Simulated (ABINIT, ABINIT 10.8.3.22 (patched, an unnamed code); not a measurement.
# K2LiAlH6 (Fm-3m): G0W0 with ABINIT, start to end

Aim: the G0W0 gap of K2LiAlH6 (Fm-3m) on LDA, step by step.

Main program and level: ABINIT 10.8.3.22 (patched build); LDA and many-body steps on it, plane waves.

## 1. The starting structure

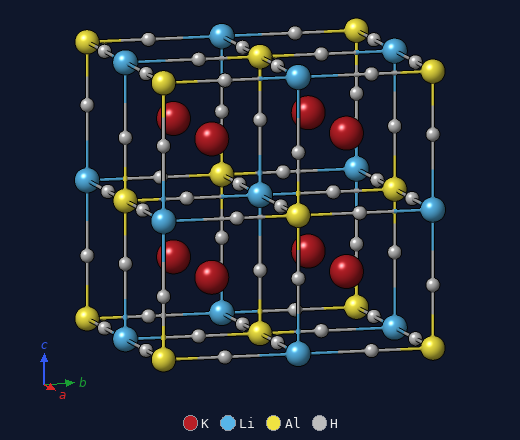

Start, viewed slightly off an axis; potassium red, lithium blue, aluminium yellow, hydrogen light grey. This picture shows the conventional cell, with its axes. Some periodic images of atoms are drawn too.

The cell and positions are those that the Materials Project relaxed with its own functionals (PBE, PBE+U or r2SCAN), kept fixed.

## 2. Ground state

This step: ABINIT 10.8.3.22 (patched build); DFT, LDA, plane waves, norm-conserving pseudopotentials.

The ground-state density comes first.

Contents of run.abi:

```
acell 3*1.0 Angstrom
rprim 
  -0.000000000000 3.880349530400 3.880349530400
  3.880349530400 0.000000000000 3.880349530400
  3.880349530400 3.880349530400 0.000000000000
ntypat 4
znucl 19 3 13 1
natom 10
typat 1 1 2 3 4 4 4 4 4 4
xred 
  0.750000000000 0.750000000000 0.750000000000
  0.250000000000 0.250000000000 0.250000000000
  0.500000000000 0.500000000000 0.500000000000
  0.000000000000 -0.000000000000 -0.000000000000
  0.772107360000 0.227892640000 0.227892640000
  0.772107360000 0.227892640000 0.772107360000
  0.227892640000 0.772107360000 0.772107360000
  0.227892640000 0.772107360000 0.227892640000
  0.227892640000 0.227892640000 0.772107360000
  0.772107360000 0.772107360000 0.227892640000
pp_dirpath "pseudos"
pseudos "K.upf, Li.upf, Al.upf, H.upf"
ecut 33
ngkpt 6 6 6
nshiftk 1
shiftk 0 0 0
kptopt 1
chksymbreak 0
nband 24
occopt 1
tolvrs 1e-10
nstep 60
prtwf 0
optforces 0
optstress 0
indata_prefix "in"
outdata_prefix "out"
tmpdata_prefix "tmp"
```

The run is started by

```console
abinit run.abi > log
```

Numbers of over 12 decimals in the logs are rounded to 6 here.

Log:

```text
.Version 10.8.3.22 of ABINIT. v10.8.2 released Aug 2026.

 Symmetries : space group Fm -3 m (#225); Bravais cF (face-center cubic)
================================================================================
 Values of the parameters that define the memory need of the present run
     intxc =       0    ionmov =       0      iscf =       7    lmnmax =       6
     lnmax =       6     mgfft =      54  mpssoang =       3    mqgrid =    3001
     natom =      10  nloc_mem =       1    nspden =       1   nspinor =       1
    nsppol =       1      nsym =      48    n1xccc =    2501    ntypat =       4
    occopt =       1   xclevel =       1
-    mband =          24        mffmem =           1         mkmem =          16
       mpw =        7169          nfft =      157464          nkpt =          16
================================================================================
  Rough estimation (10% accuracy) of disk space for files :
================================================================================

--------------------------------------------------------------------------------
------------- Echo of variables that govern the present computation ------------
--------------------------------------------------------------------------------
 -outvars: echo values of preprocessed input variables --------
            acell      1.8897261259E+00  1.8897261259E+00  1.8897261259E+00 Bohr

      chksymbreak           0
             ecut      3.30000000E+01 Hartree
-          fftalg         112

              ixc       -1012
              kpt      0.00000000E+00  0.00000000E+00  0.00000000E+00
                       1.66666667E-01  0.00000000E+00  0.00000000E+00
                       3.33333333E-01  0.00000000E+00  0.00000000E+00
                       5.00000000E-01  0.00000000E+00  0.00000000E+00
                       1.66666667E-01  1.66666667E-01  0.00000000E+00
                       3.33333333E-01  1.66666667E-01  0.00000000E+00
                       5.00000000E-01  1.66666667E-01  0.00000000E+00
                      -3.33333333E-01  1.66666667E-01  0.00000000E+00
                      -1.66666667E-01  1.66666667E-01  0.00000000E+00
   [... 5 further rows ...]
                      -3.33333333E-01  3.33333333E-01  1.66666667E-01
                      -3.33333333E-01  5.00000000E-01  1.66666667E-01
         kptrlatt        6    0    0      0    6    0      0    0    6
          kptrlen      6.22208533E+01
P           mkmem          16
            natom          10
            nband          24
            ngfft          54      54      54
             nkpt          16
            nstep          60
             nsym          48
           ntypat           4
              occ      2.000000  2.000000  2.000000  2.000000  2.000000  2.000000
                       2.000000  2.000000  2.000000  2.000000  2.000000  2.000000
                       2.000000  2.000000  2.000000  0.000000  0.000000  0.000000
                       0.000000  0.000000  0.000000  0.000000  0.000000  0.000000
        optforces           0
        optstress           0
            prtwf           0
            rprim     -0.0000000000E+00  3.8803495304E+00  3.8803495304E+00
[...]
spgroup         225

           tolvrs      1.00000000E-10

             xred      7.5000000000E-01  7.5000000000E-01  7.5000000000E-01
[...]
znucl       19.00000    3.00000   13.00000    1.00000

================================================================================

 chkinp: Checking input parameters for consistency.

================================================================================
== DATASET  1 ==================================================================
-   mpi_nproc: 1, omp_nthreads: -1 (-1 if OMP is not activated)

--- !DatasetInfo
iteration_state: {dtset: 1, }
dimensions: {natom: 10, nkpt: 16, mband: 24, nsppol: 1, nspinor: 1, nspden: 1, mpw: 7169, }
cutoff_energies: {ecut:  33.0, pawecutdg:  -1.0, }
electrons: {nelect:   3.00000000E+01, charge:   0.00000000E+00, occopt:   1.00000000E+00, tsmear:   1.00000000E-02, }

 Real(R)+Recip(G) space primitive vectors, cartesian coordinates (Bohr,Bohr^-1):
 R(1)=  0.0000000  7.3327979  7.3327979  G(1)= -0.0681868  0.0681868  0.0681868
 R(2)=  7.3327979  0.0000000  7.3327979  G(2)=  0.0681868 -0.0681868  0.0681868
 R(3)=  7.3327979  7.3327979  0.0000000  G(3)=  0.0681868  0.0681868 -0.0681868
 Unit cell volume ucvol=  7.8856798E+02 bohr^3
 Angles (23,13,12)=  6.00000000E+01  6.00000000E+01  6.00000000E+01 degrees

 getcut: wavevector=  0.0000  0.0000  0.0000  ngfft=  54  54  54
         ecut(hartree)=     33.000   => boxcut(ratio)=   2.01435

--- Pseudopotential description ------------------------------------------------
- K Generated using ONCVPSP code by D. R. Hamann
- 19.00000   9.00000  180309                  znucl, zion, pspdat
12 -1012 2 -1 2170                            pspcod,pspxc,lmax,lloc,mmax
     nproj     2     2     2
  pspatm : epsatm=    8.21740868
         --- l  ekb(1:nproj) -->
[...]
pspatm: atomic psp has been read  and splines computed

- Li Generated using ONCVPSP code by D. R. Hamann
-  3.00000   3.00000  180309                  znucl, zion, pspdat
12 -1012 1 -1 1944                            pspcod,pspxc,lmax,lloc,mmax
     nproj     2     2     0
[...]
12 -1012 2 -1 1854                            pspcod,pspxc,lmax,lloc,mmax
     nproj     2     2     2
  pspatm : epsatm=    0.57439143
         --- l  ekb(1:nproj) -->
[...]
pspatm: atomic psp has been read  and splines computed

- H Generated using ONCVPSP code by D. R. Hamann
-  1.00000   1.00000  180309                  znucl, zion, pspdat
12 -1012 1 -1 1180                            pspcod,pspxc,lmax,lloc,mmax
     nproj     2     1     0
  pspatm : epsatm=    0.35439867
         --- l  ekb(1:nproj) -->
[...]
1   -0.275071
 pspatm: atomic psp has been read  and splines computed

   6.52492599E+02                                ecore*ucvol(ha*bohr**3)
--------------------------------------------------------------------------------

_setup2: Arith. and geom. avg. npw (full set) are    7141.634    7141.626

================================================================================

--- !BeginCycle
iteration_state: {dtset: 1, }
solver: {iscf: 7, nstep: 60, nline: 4, wfoptalg: 0, }
tolerances: {tolvrs: 1.00E-10, }

     iter   Etot(hartree)      deltaE(h)  residm     vres2
 ETOT  1  -72.799993934388    -7.280E+01 4.508E-02 4.330E+02
 ETOT  2  -72.885244662283    -8.525E-02 1.078E-02 6.674E+00
 ETOT  3  -72.885533958241    -2.893E-04 6.821E-03 1.319E+00
 ETOT  4  -72.885606689692    -7.273E-05 2.593E-03 3.814E-02
 ETOT  5  -72.885610186203    -3.497E-06 2.306E-03 4.760E-03
 ETOT  6  -72.885610495351    -3.091E-07 7.498E-04 1.971E-05
 ETOT  7  -72.885610497872    -2.521E-09 5.507E-04 5.313E-07
 ETOT  8  -72.885610497972    -1.000E-10 2.228E-04 2.384E-08
 ETOT  9  -72.885610497969     2.274E-12 1.266E-04 3.658E-10
 ETOT 10  -72.885610497972    -2.785E-12 1.086E-04 4.194E-12

 At SCF step   10       vres2   =  4.19E-12 < tolvrs=  1.00E-10 =>converged.

--- !ResultsGS
iteration_state: {dtset: 1, }
comment   : Summary of ground state results
lattice_vectors:
- [ -0.0000000,   7.3327979,   7.3327979, ]
- [  7.3327979,   0.0000000,   7.3327979, ]
- [  7.3327979,   7.3327979,   0.0000000, ]
lattice_lengths: [  10.37014,   10.37014,   10.37014, ]
lattice_angles: [ 60.000,  60.000,  60.000, ] # degrees, (23, 13, 12)
lattice_volume:   7.8856798E+02
convergence: {deltae: -2.785E-12, res2:  4.194E-12, residm:  1.086E-04, diffor:  0.000E+00, }
etotal    :  -7.28856105E+01
entropy   :   0.00000000E+00
fermie    :   8.08655080E-02
cartesian_stress_tensor: null
pressure_GPa: null
xred      :
- [  7.5000E-01,   7.5000E-01,   7.5000E-01,  K]
- [  2.5000E-01,   2.5000E-01,   2.5000E-01,  K]
- [  5.0000E-01,   5.0000E-01,   5.0000E-01, Li]
- [  0.0000E+00,   0.0000E+00,   0.0000E+00, Al]
- [  7.7211E-01,   2.2789E-01,   2.2789E-01,  H]
- [  7.7211E-01,   2.2789E-01,   7.7211E-01,  H]
- [  2.2789E-01,   7.7211E-01,   7.7211E-01,  H]
- [  2.2789E-01,   7.7211E-01,   2.2789E-01,  H]
- [  2.2789E-01,   2.2789E-01,   7.7211E-01,  H]
- [  7.7211E-01,   7.7211E-01,   2.2789E-01,  H]
cartesian_forces: null
force_length_stats: {min: null, max: null, mean: null, }

 Integrated electronic density in atomic spheres:
 ------------------------------------------------
 Atom  Sphere_radius  Integrated_density
[...]
================================================================================

 ----iterations are completed or convergence reached----

 Mean square residual over all n,k,spin=   93.285E-08; max=  10.865E-05
 reduced coordinates (array xred) for   10 atoms
[...]
0.772107360000      0.227892640000      0.772107360000
       0.227892640000      0.772107360000      0.772107360000
       0.227892640000      0.772107360000      0.227892640000
       0.227892640000      0.227892640000      0.772107360000
       0.772107360000      0.772107360000      0.227892640000
 rms dE/dt=  0.0000E+00; max dE/dt=  0.0000E+00; dE/dt below (all hartree)
    1       0.000000000000      0.000000000000      0.000000000000
    2       0.000000000000      0.000000000000      0.000000000000
    3       0.000000000000      0.000000000000      0.000000000000
    4       0.000000000000      0.000000000000      0.000000000000
    5       0.000000000000      0.000000000000      0.000000000000
    6       0.000000000000      0.000000000000      0.000000000000
    7       0.000000000000      0.000000000000      0.000000000000
    8       0.000000000000      0.000000000000      0.000000000000
    9       0.000000000000      0.000000000000      0.000000000000
   10       0.000000000000      0.000000000000      0.000000000000

 cartesian coordinates (angstrom) at end:
[...]
6      3.880350     5.992093     3.880350
    7      5.992093     3.880350     3.880350
    8      3.880350     1.768606     3.880350
    9      3.880350     3.880350     1.768606
   10      3.880350     3.880350     5.992093
 length scales=  1.889726125908  1.889726125908  1.889726125908 bohr
              =  1.000000000000  1.000000000000  1.000000000000 angstroms
 prteigrs : about to open file out_EIG
 Fermi (or HOMO) energy (hartree) =   0.08087   Average Vxc (hartree)=  -0.32890
 Eigenvalues (hartree) for nkpt=  16  k points:
 kpt#   1, nband= 24, wtk=  0.00463, kpt=  0.0000  0.0000  0.0000 (reduced coord)
  -1.54991   -0.97939   -0.97726   -0.38517   -0.38517   -0.38517   -0.37803   -0.37803
  -0.37803   -0.17227   -0.02700   -0.02700   -0.02700    0.05986    0.05986    0.16004
   0.26981    0.26981    0.26981    0.29146    0.29146    0.29146    0.37182    0.37190
 prteigrs : prtvol=0 or 1, do not print more k-points.

--- !EnergyTerms
iteration_state     : {dtset: 1, }
comment             : Components of total free energy in Hartree
kinetic             :  2.98856632056693E+01
hartree             :  1.54514037909916E+01
xc                  : -1.72556833283564E+01
Ewald energy        : -4.68009252433050E+01
psp_core            :  8.27439883161490E-01
local_psp           : -5.89489067032401E+01
non_local_psp       :  3.95539789710716E+00
total_energy        : -7.28856104979721E+01
total_energy_eV     : -1.98331849903445E+03
band_energy         : -1.18961083791517E+01

== END DATASET(S) ==============================================================
================================================================================

 -outvars: echo values of variables after computation  --------
           etotal     -7.2885610498E+01
            nband          24
             nkpt          16
          spgroup         225
 [... the other variables as echoed above ...]

 Calculation completed.
```

Run time: 91 s. Hardware: 1 MPI rank of Arm Neoverse V2, shared host; peak memory 0.13 GiB.

Numbers from this step:

- total energy: -1983.3185 eV
- gap: 2.154 eV
- k of the valence top: 0.5, 0.5, 0
- k of the conduction bottom: 0, 0, 0
- least direct gap: 2.726 eV

The gap is indirect, with the least direct gap 0.57 eV higher.

(Part 1 of 3 ends here.)

[Paths, hosts, dates, memory and timing lines, banners, echoed tables and standing remarks are left out of the program output.]

[Logs are printed without paths, hosts, clocks, repeated set-up lines and the standing remarks that a program may print on its own settings, such as how far it seeks lower states.]

[Runs of the session that timed out or met a known fault of the program may be left out.]

[Hosts, paths, dates, database ids (printed as entryN), source tags and the programs' standing remarks are cut or masked in the printed files.]

[G0W0 gaps are taken among the corrected bands and points alone; a level outside them can change the order at an edge.]

[Where the unnamed code stands beside ABINIT at settings called matched, ABINIT's density can come from a denser mesh and the files from another edition; pairs whose starting gaps differed by over 0.03 eV were left out, so agreement reads better than it is.]
